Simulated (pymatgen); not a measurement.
# MnO₂: X-ray and neutron lines compared

MnO₂, triclinic, space group P1̄ (No. 2), a = 2.855 Å, b = 7.015 Å, c = 7.020 Å, α = 87.7°, β = 78.3° and γ = 78.3° (computed by DFT). The two patterns below are simulations from the same structure, for Cu Kα radiation (1.5418 Å) and neutrons of 1.594 Å (without magnetic scattering). The axis Q = 4π sin θ/λ doesn’t depend on the wavelength, so lines of the same planes stand at the same place.

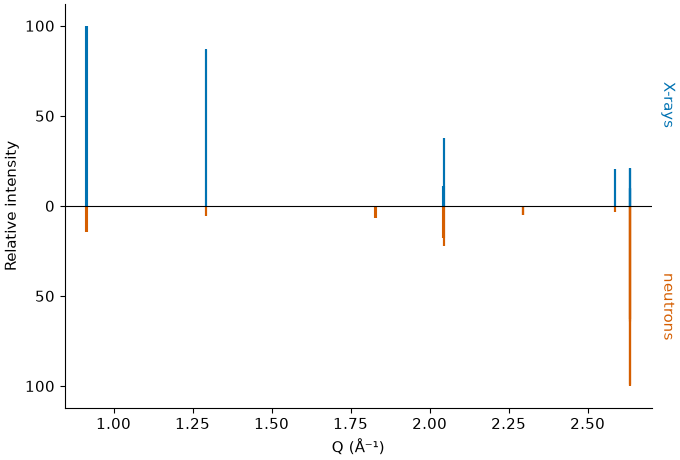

In the range that both cover, (001) (d = 6.873 Å) is the strongest line with X-rays and (112) (d = 2.386 Å) with neutrons. (112) goes from 10 % with X-rays to 100 % with neutrons. (010) goes from 100 % with X-rays to 14 % with neutrons. X-rays scatter from electrons, so Mn with 25 of them outweighs O with 8, and the atoms' scattering falls off towards high Q. Neutrons scatter from nuclei, without such a fall-off, and with scattering lengths that have nothing to do with the number of electrons: −3.7 fm for Mn and 5.8 fm for O. The negative sign of Mn means a phase opposite to that of the other nuclei. The X-ray pattern was computed with B factors of 0.7 to 1.0 Å², the neutron pattern with B factors of 0.9 to 1.5 Å². Both patterns are scaled to their strongest line in the range shown, and some weak lines are left out. Whether MnO₂ takes this structure at room conditions isn't tested here.

Wall times of the underlying runs (pymatgen, MnO2), all on 1 thread of Arm Neoverse V1, shared host:

| run | wall time |
| --- | --- |
| X-ray powder pattern | 1.5 s |
| neutron powder pattern | 1.5 s |
